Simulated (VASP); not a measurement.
# Band structure of HfB₂

HfB₂, hexagonal, space group P6/mmm (No. 191), with a = 3.140 Å and c = 3.480 Å. The bands below were computed with PBE in VASP (10 × 10 × 8 k-points). Zero is the Fermi level.

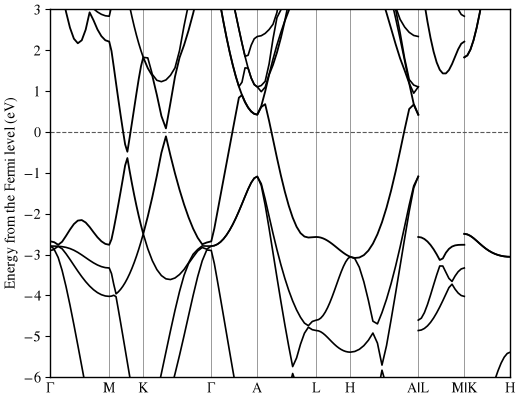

There is no gap: two bands pass through the Fermi level on the path. The lowest of them runs from −3.13 eV between L and M (about 47 % of the way from L) to 0.90 eV between A and Γ (about 33 % of the way from A). Another, higher up, runs from −0.48 eV between K and M (about 47 % of the way from K) to 4.72 eV between H and K (about 20 % of the way from H). No spin–orbit coupling is included, which for Hf changes the bands noticeably.

The run (VASP, SCF and bands, PBE, HfB2, 3 atoms, k-mesh 10×10×8, cutoff 420 eV) took 9.6 s on 4 MPI ranks of Intel Xeon 6975P-C (Granite Rapids), shared host.
